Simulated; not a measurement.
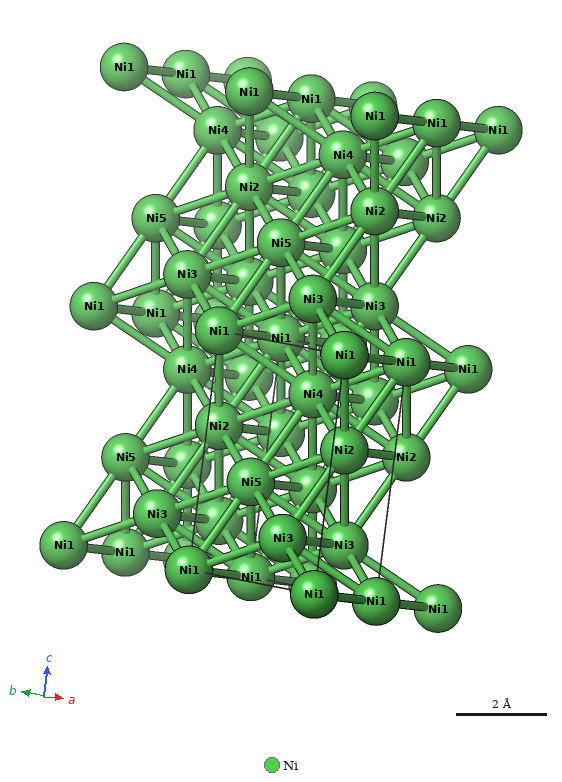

The input geometry (ball-and-stick view of the reduced cell, repeated 2 × 2 × 2, seen at an oblique angle; atoms are numbered from 1 in the order of the input). An atom can appear more than once, as a periodic image.

Run report: Ni, single-point calculation

The run: single-point calculation of Ni (5 atoms in the cell). Method and program: DFT, PBE, plane waves, PAW, spin-polarised.

The structure derives from a Materials Project entry. Figures and captions count atoms from 1; the log counts them from 0 in places.

**The input**
```yaml
crystal:
  lattice:
    - [5.2431683727, -2.24e-08, -0.000256283]
    - [-2.38e-08, 5.5743816643, -0.0009726702]
    - [-1.5730395047, -0.5577558542, 1.8167339515]
  atoms:
    - { symbol: Ni, position: [0.0, 0.0, 0.0], spin: -2.0 }
    - { symbol: Ni, position: [0.2, 0.4, 0.0], spin: 1.0 }
    - { symbol: Ni, position: [0.4, 0.8, 0.0], spin: -2.0 }
    - { symbol: Ni, position: [0.6, 0.2, 0.0], spin: -4.0 }
    - { symbol: Ni, position: [0.8, 0.6, 0.0], spin: 1.0 }
basis:
  ecutwfc: 420
kpoints:
  mp_grid: { grid: [7, 6, 19] }
hamiltonian:
  xc: pbe
scf:
  occupations: { method: gaussian, width: 0.1 }
output:
  forces: true
  eigenvalues: true
  stress: true
magnetization:
  spin_polarized: true
```

Command:
```bash
dft run input.yaml --threads 8 --pin off --max-ram 20480MiB --backend cpu --events-out ev --progress --plain --runs-dir out
```

**Log**
```
Warning: where an SCF of this run starts from atoms to list the orders of its open shells, Ni (site 3, from 0) starts with -2.00 μB on its 3d shell, in the place of the -4.00 μB that the deck gives it: its open shells can hold no more by Hund's first rule. To start from spheres of the given moment, type scf.initial_density.shell_occupations: []
Engine: dft, x86_64-unknown-linux-gnu
Pseudopotentials: kind: paw
Pseudopotential: Ni, paw, valence charge 18, recommended cutoff 420 eV (normal), Ni.paw
Functional definition: PBE
  parameter kappa = 0.804
  parameter beta = 0.06672455060314922
  exchange = pbe_x(kappa = kappa, mu = beta*pi^2/3)
  correlation = pbe_c(beta = beta)
Crystal: 5 atoms, lattice volume = 53.093 Å³
Basis set: ecut = 420 eV, 1031 PW (Γ), exchange–correlation on 72×80×36 points (8 copies of the dense FFT grid, shifted against one another)
Bands: 60, of which v1, the nominal top of the filled ones, is band 45 counted from 1 (44 counted from 0)
Symmetry: 1 space group operations
Space group: P1 (ITA 1), of the structure as read, at distance tolerance 3.8e-5 Å
Magnetic group: BNS 1.1 (UNI 1), of the structure as read, at distance tolerance 3.8e-5 Å
k-points: 400 of 798 (time reversal used)
Non-local potential: Ni, projectors of the file, l = 0: 3, l = 1: 2, l = 2: 3, l = 3: 1
PAW form: soft (Blöchl's): semilocal exchange-correlation on the pseudo side does not see the compensation charge
PAW one-centre angular grid: Ni, 590 points (default); XC on 64 Gauss nodes
Initial density: superposition of atomic densities (chi_scale 0.1, normalization cell)
Starting moments: Σ|m| = 10 μB on 5 of 5 sites
Initial wavefunctions: pseudopotential atomic-orbital guess
Functional: x = pbe(κ = 0.804, μ = 0.2195149727645171), c = pbe(β = 0.06672455060314922)
SCF iter   1: F=—  HF=-29192.711637 eV  |F-HF|=—  |Δ(HF+E_count)|=         —  Δρ=9.30e-2 (↑5.00e-2 ↓9.30e-2)  dr2=3.86e0  dr2_m=1.33e0  M=-2.642 μB ∫|m|=5.710 μB  β_m=0.30  ethr=3.10e-3  ⟨swp⟩=5.0  Hψ=149551  notcnv=0  defer=981
Mixer restart at iter 1: flushing history
preconditioner: auto → Kerker (q_TF=auto, 2.979 Å⁻¹)  [metal: Δε(μ)=0.000 eV  Ē_g=11.008 eV  σ=0.100 eV  W_gap=0.00  n_scr=20 (ndim 8)  ℏωp=36.0 eV  f_vac=0.000  D(μ)=9.41/eV (n_scr^D=158)]
spin=Collinear: Kerker preconditioning applied to the charge; magnetization (m = ρ↑ − ρ↓) channel mixes plain (no charge-response kernel on spin).
SCF iter   2: F=—  HF=-29192.353455 eV  |F-HF|=—  |Δ(HF+E_count)|=   3.58e-1  Δρ=5.60e-2 (↑5.50e-2 ↓5.60e-2)  dr2=1.52e-1  dr2_m=1.42e0  M=-2.357 μB ∫|m|=5.151 μB  β_m=0.41  ethr=3.10e-3  ⟨swp⟩=2.5  Hψ=73648  notcnv=0  defer=5686
SCF iter   3: F=—  HF=-29196.520862 eV  |F-HF|=—  |Δ(HF+E_count)|=         —  Δρ=1.50e-1 (↑1.50e-1 ↓1.45e-1)  dr2=2.42e-1  dr2_m=1.04e1  M=-3.335 μB ∫|m|=3.600 μB  β_m=0.41  ethr=1.68e-4  ⟨swp⟩=2.0  Hψ=73284  notcnv=0  defer=5686
Mixer restart at iter 3: flushing history
SCF iter   4: F=—  HF=-29197.573617 eV  |F-HF|=—  |Δ(HF+E_count)|=    1.05e0  Δρ=1.05e-1 (↑1.01e-1 ↓1.05e-1)  dr2=1.57e-1  dr2_m=5.09e0  M=-3.381 μB ∫|m|=3.703 μB  β_m=0.70  ethr=1.68e-4  ⟨swp⟩=2.3  Hψ=81740  notcnv=0  defer=5686
SCF iter   5: F=—  HF=-29198.625738 eV  |F-HF|=—  |Δ(HF+E_count)|=    1.05e0  Δρ=3.76e-2 (↑3.76e-2 ↓2.57e-2)  dr2=1.38e0  dr2_m=8.76e-2  M=-3.057 μB ∫|m|=3.513 μB  β_m=0.56  ethr=1.68e-4  ⟨swp⟩=2.5  Hψ=97474  notcnv=0  defer=5784
SCF iter   6: F=—  HF=-29198.505046 eV  |F-HF|=—  |Δ(HF+E_count)|=   1.21e-1  Δρ=1.54e-2 (↑1.54e-2 ↓1.25e-2)  dr2=5.66e-2  dr2_m=8.34e-2  M=-3.081 μB ∫|m|=3.529 μB  β_m=0.78  ethr=1.68e-4  ⟨swp⟩=2.6  Hψ=87526  notcnv=0  defer=5788
SCF iter   7: F=—  HF=-29198.493967 eV  |F-HF|=—  |Δ(HF+E_count)|=   1.11e-2  Δρ=1.30e-2 (↑1.30e-2 ↓2.26e-3)  dr2=6.42e-2  dr2_m=2.54e-2  M=-3.111 μB ∫|m|=3.540 μB  β_m=0.73  ethr=6.29e-5  ⟨swp⟩=2.0  Hψ=77398  notcnv=0  defer=5859
SCF iter   8: F=—  HF=-29198.488262 eV  |F-HF|=—  |Δ(HF+E_count)|=   5.70e-3  Δρ=2.99e-3 (↑2.81e-3 ↓2.99e-3)  dr2=9.96e-3  dr2_m=9.80e-4  M=-3.094 μB ∫|m|=3.527 μB  β_m=0.60  ethr=6.29e-5  ⟨swp⟩=2.2  Hψ=69694  notcnv=0  defer=5879
SCF iter   9: F=—  HF=-29198.484964 eV  |F-HF|=—  |Δ(HF+E_count)|=   3.30e-3  Δρ=1.66e-3 (↑1.66e-3 ↓7.51e-4)  dr2=1.26e-3  dr2_m=1.87e-4  M=-3.106 μB ∫|m|=3.539 μB  β_m=0.80  ethr=1.11e-5  ⟨swp⟩=2.0  Hψ=69616  notcnv=0  defer=5857
SCF iter  10: F=—  HF=-29198.485461 eV  |F-HF|=—  |Δ(HF+E_count)|=   4.97e-4  Δρ=1.16e-3 (↑1.16e-3 ↓2.69e-4)  dr2=6.46e-4  dr2_m=1.21e-4  M=-3.113 μB ∫|m|=3.548 μB  β_m=0.83  ethr=1.40e-6  ⟨swp⟩=2.1  Hψ=67082  notcnv=0  defer=5871
SCF iter  11: F=—  HF=-29198.485506 eV  |F-HF|=—  |Δ(HF+E_count)|=   4.49e-5  Δρ=8.28e-4 (↑8.28e-4 ↓3.17e-4)  dr2=4.86e-4  dr2_m=3.68e-5  M=-3.113 μB ∫|m|=3.548 μB  β_m=0.61  ethr=7.18e-7  ⟨swp⟩=2.4  Hψ=71184  notcnv=0  defer=5871
SCF iter  12: F=—  HF=-29198.485457 eV  |F-HF|=—  |Δ(HF+E_count)|=   4.90e-5  Δρ=2.07e-4 (↑2.07e-4 ↓7.62e-5)  dr2=4.27e-5  dr2_m=3.00e-6  M=-3.113 μB ∫|m|=3.548 μB  β_m=0.69  ethr=5.40e-7  ⟨swp⟩=1.9  Hψ=64491  notcnv=0  defer=5868
SCF iter  13: F=—  HF=-29198.485456 eV  |F-HF|=—  |Δ(HF+E_count)|=   1.57e-6  Δρ=1.29e-4 (↑1.29e-4 ↓2.81e-5)  dr2=7.27e-6  dr2_m=1.51e-6  M=-3.113 μB ∫|m|=3.548 μB  β_m=0.84  ethr=4.74e-8  ⟨swp⟩=2.4  Hψ=63640  notcnv=0  defer=5867
SCF iter  14: F=—  HF=-29198.485458 eV  |F-HF|=—  |Δ(HF+E_count)|=   2.04e-6  Δρ=1.35e-4 (↑1.35e-4 ↓3.73e-5)  dr2=1.18e-5  dr2_m=1.22e-6  M=-3.113 μB ∫|m|=3.548 μB  β_m=0.84  ethr=8.08e-9  ⟨swp⟩=1.0  Hψ=48020  notcnv=0  defer=5867
SCF iter  15: F=—  HF=-29198.485457 eV  |F-HF|=—  |Δ(HF+E_count)|=   8.57e-7  Δρ=3.80e-5 (↑3.80e-5 ↓1.18e-5)  dr2=1.10e-6  dr2_m=8.84e-8  M=-3.113 μB ∫|m|=3.548 μB  β_m=0.92  ethr=8.08e-9  ⟨swp⟩=1.5  Hψ=57786  notcnv=0  defer=5868
SCF iter  16: F=—  HF=-29198.485457 eV  |F-HF|=—  |Δ(HF+E_count)|=   1.07e-7  Δρ=4.49e-6 (↑4.49e-6 ↓2.37e-6)  dr2=8.99e-9  dr2_m=4.04e-9  M=-3.113 μB ∫|m|=3.548 μB  β_m=0.81  ethr=1.22e-9  ⟨swp⟩=1.0  Hψ=48011  notcnv=0  defer=5868
SCF iter  17: F=—  HF=-29198.485457 eV  |F-HF|=—  |Δ(HF+E_count)|=   6.21e-9  Δρ=6.31e-6 (↑6.31e-6 ↓2.06e-6)  dr2=2.27e-8  dr2_m=3.40e-9  M=-3.113 μB ∫|m|=3.548 μB  β_m=0.81  ethr=9.99e-12  ⟨swp⟩=2.1  Hψ=84059  notcnv=0  defer=5868
SCF iter  18: F=—  HF=-29198.485457 eV  |F-HF|=—  |Δ(HF+E_count)|=  1.20e-10  Δρ=5.10e-6 (↑5.10e-6 ↓1.47e-6)  dr2=1.74e-8  dr2_m=1.89e-9  M=-3.113 μB ∫|m|=3.548 μB  β_m=0.65  ethr=9.99e-12  ⟨swp⟩=2.0  Hψ=65721  notcnv=0  defer=5868
SCF iter  19: F=-29198.485457 eV  HF=-29198.485457 eV  |F-HF|=5.97e-8  |Δ(HF+E_count)|=   1.39e-9  Δρ=8.73e-6 (↑8.73e-6 ↓2.55e-6)  dr2=6.28e-8  dr2_m=5.23e-9  M=-3.113 μB ∫|m|=3.548 μB  ethr=9.99e-12  ⟨swp⟩=7.8  Hψ=218718  notcnv=0
SCF 1 converged in 19 iterations: F = -29198.485457 eV  dr2 = 6.28e-8
  greatest PAW one-centre occupation: 1.001 electrons in one spin orbital (limit 2), on the Ni atom at site 3 (counted from 0), in its partial waves of l = 1
```

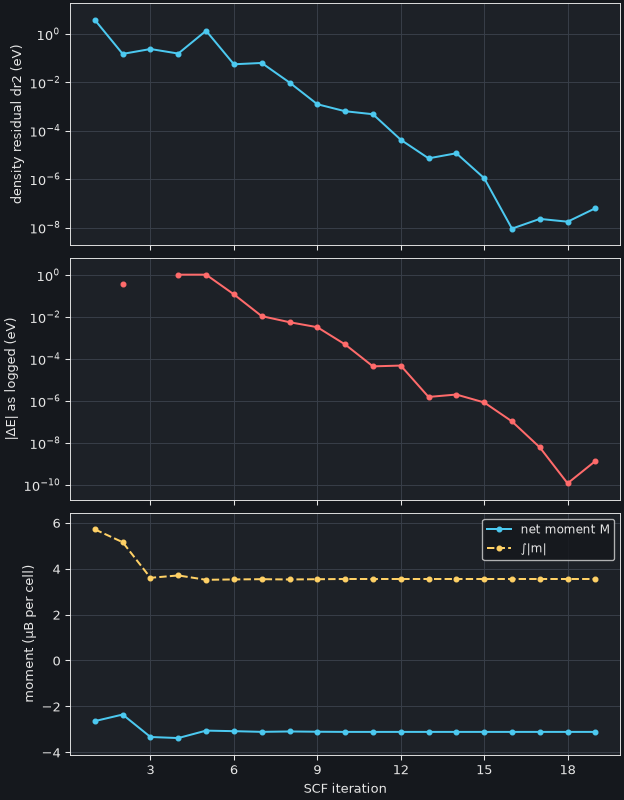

Convergence of the self-consistent field: density residual dr2, size of the energy change and magnetic moment against the SCF iteration. The residual falls unevenly and jumps up by a factor of two or more 3 times on the way down. The net moment goes from −2.6 to −3.1 μB per cell.

```
SCF converged after 19 iterations
Magnetization: -3.1128 μB (43.4436 up, 46.5564 down)
Absolute magnetization: 3.5524 μB (∫|ρ↑−ρ↓|, with the PAW one-centre terms)
Spin contamination: 0.0331 ħ² per cell (⟨S²⟩ above its minimum at these occupations)
Per-site moments (μB) at R_I (Å): [(-0.6629086395930791, 0.9797617141456824), (-0.6628798762687585, 0.9797617141456821), (-0.6628938088740137, 0.9797617141456824), (-0.6629078367686867, 0.9797617141456821), (-0.6628612993811841, 0.9797617141456824)]
Free energy (F): -29198.485457 eV
Harris-Foulkes:  -29198.485457 eV  (|F-HF|=5.97e-8)
Internal energy: -29198.441436 eV  (E = F + TS)
E sigma→0 (E₀):  -29198.463446 eV
Entropy (-TS):   -0.044021 eV (-8.804 meV/atom)
Fermi energy:    18.743604 eV
--- Per-component energies (eV) ---
  E_band       = -1375.219219
  E_kinetic    = 1413.336214
  E_local      = -16992.530813  (includes V_loc(G=0)·N_el)
  E_nonlocal   = 3177.127676
  E_hartree    = 7099.495598
  E_xc         = -425.265042
  E_vxc        = -548.469376  (∫ρ·V_xc dr)
  E_paw        = -8147.426058  (= ΣΔE_a)
  E_vpaw       = -2623.665699  (= ΣTr[D̂ρ^β])
  E_aug_tail   = 0.002576  (compensation charges beyond the density's cutoff)
  E_ewald      = -15323.181587
  E_smearing   = -0.044021  (= −TS)
  E_closure    = -0.000000  (closes the sum)
  Σ components = -29198.485457   (vs F -29198.485457, Δ=0.00e0)
--- Forces (eV/Å), atoms counted from 1 ---
  atom   1  Ni     0.00000005    -0.00001056    -0.00000467
  atom   2  Ni    -0.00000640     0.00002492     0.00001020
  atom   3  Ni     0.00000571    -0.00003100    -0.00001203
  atom   4  Ni    -0.00000246     0.00002540     0.00000943
  atom   5  Ni     0.00000310    -0.00000876    -0.00000293
  max |Σ_I F_I| component: 2.87e-9 eV/Å
--- Stress (GPa, compression-positive) ---
       14.609599      -4.040051       0.001484
       -4.040051       3.425148      -0.000988
        0.001483      -0.000988       0.007297
  P = ⅓ Tr σ = 6.0140 GPa (60.140 kbar)
--- Band table (eV; the first three rows and the last of 800) ---
  k-point 0 ↑: bands = ["-84.1275", "-84.0921", "-84.0921", "-84.0804", "-84.0804", "-44.6308", "-44.6308", "-44.5561", "-44.5561", "-44.4894", "-44.4894", "-44.4662", "-44.4662", "-44.4391", "-44.4391", "-44.4279", "-44.4279", "-44.4038", "-44.3928", "-44.3730", "9.4127", "13.8991", "13.8991", "14.9453", "14.9453", "15.8715", "15.8715", "16.0550", "16.0551", "16.7146", "16.7585", "16.7585", "16.8373", "16.8374", "16.9450", "17.3204", "17.4795", "17.4796", "17.6519", "17.6519", "17.7999", "18.2803", "18.7359", "18.7359", "18.8022", "18.8022", "19.2653", "19.2653", "21.8795", "21.8795", "25.9221", "25.9221", "30.3013", "30.3013", "33.6441", "33.6441", "37.1777", "37.1777", "38.1266", "38.1266"]
  k-point 1 ↑: bands = ["-84.1263", "-84.0932", "-84.0903", "-84.0816", "-84.0793", "-44.6305", "-44.6265", "-44.5683", "-44.5464", "-44.4989", "-44.4797", "-44.4704", "-44.4625", "-44.4437", "-44.4369", "-44.4325", "-44.4267", "-44.4100", "-44.3945", "-44.3754", "9.5487", "13.7047", "14.1803", "14.7508", "15.1345", "15.7743", "15.8432", "16.0234", "16.2297", "16.6657", "16.7598", "16.7612", "16.7855", "16.7889", "16.9928", "17.3576", "17.3935", "17.4106", "17.6265", "17.7528", "17.9475", "18.2887", "18.5681", "18.7155", "18.7630", "18.7937", "19.1687", "19.6479", "21.0117", "22.7674", "25.6104", "26.7044", "28.7550", "32.0631", "32.9677", "34.5293", "35.6842", "36.5236", "37.4123", "37.6432"]
  k-point 2 ↑: bands = ["-84.1228", "-84.0936", "-84.0881", "-84.0828", "-84.0785", "-44.6251", "-44.6198", "-44.5793", "-44.5429", "-44.5069", "-44.4751", "-44.4716", "-44.4609", "-44.4460", "-44.4390", "-44.4387", "-44.4292", "-44.4280", "-44.3995", "-44.3822", "9.9511", "13.6446", "14.4826", "14.5478", "15.2927", "15.6794", "15.7461", "16.1679", "16.2228", "16.5255", "16.6145", "16.7622", "16.7632", "16.8698", "17.1339", "17.1872", "17.3955", "17.4677", "17.6127", "17.8166", "18.2049", "18.2957", "18.3208", "18.6746", "18.7927", "18.8083", "19.1744", "20.1806", "20.2963", "23.2200", "26.2276", "27.4405", "27.7760", "32.4633", "33.4717", "33.9450", "34.2130", "35.6016", "37.3037", "37.4332"]
  k-point 399 ↓: bands = ["-84.9449", "-84.9272", "-84.9266", "-84.9175", "-84.9118", "-45.4299", "-45.4226", "-45.3900", "-45.3611", "-45.2934", "-45.2847", "-45.2752", "-45.2726", "-45.2665", "-45.2503", "-45.2412", "-45.2336", "-45.2247", "-45.2194", "-45.1847", "10.7976", "13.4516", "13.5043", "13.9308", "14.0226", "14.6410", "15.4293", "15.4630", "15.9495", "16.0068", "16.0413", "16.1376", "16.3522", "16.5247", "16.6132", "16.7028", "16.9652", "17.1233", "17.2086", "17.2965", "17.4581", "17.5474", "17.9032", "18.0154", "18.0769", "18.1600", "18.2670", "18.8144", "19.0765", "19.1947", "26.8604", "29.7922", "31.3015", "32.4323", "33.5141", "34.1831", "34.6380", "36.5419", "37.5863", "37.6441"]
```

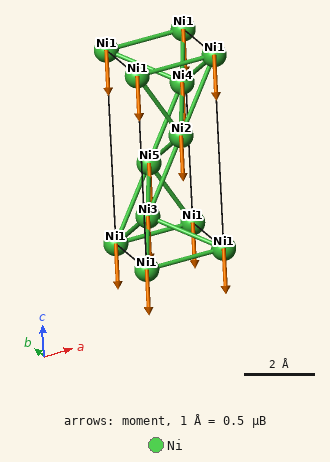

Magnetic moments of the sites as orange arrows (ball-and-stick view of the reduced cell, seen slightly off an axis; atoms are numbered from 1 in the order of the input); small moments hardly show. The run is collinear, so the axis drawn is arbitrary. Site moments: all 5 Ni atoms (−0.66 μB). They are counted near the atoms and needn't add up to the moment of the cell.

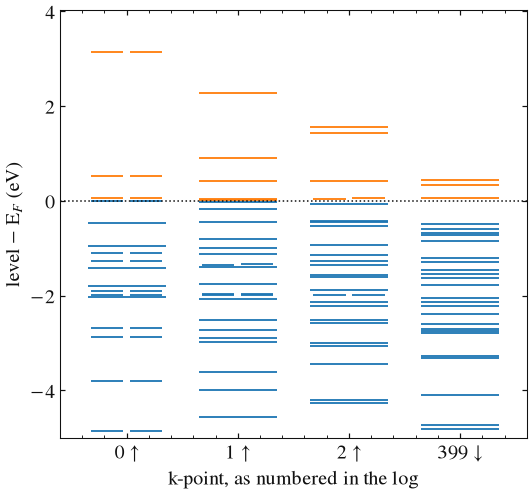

Kohn–Sham levels near the Fermi level (dotted) at the few k-points that the log prints; levels within 0.02 eV of each other stand side by side. The system is metallic on the full mesh.

**Summary**

```tsv
quantity	value
outcome	converged
space group (tolerance 0.01 Å)	C2/m (12)
electrons treated	90
free energy	−29198.4855 eV
Fermi energy	18.744 eV
gap on the k-point mesh	none (metallic)
net moment of the cell	−3.11 μB
integrated absolute moment	3.55 μB
pressure	6.01 GPa
largest force (length of the vector)	under 0.001 eV/Å
hardware	8 threads of Intel Xeon (Sapphire Rapids), 32 GiB of memory available, shared host
wall time	64 s (CPU time 7.9 min)
peak memory	2 GiB
```
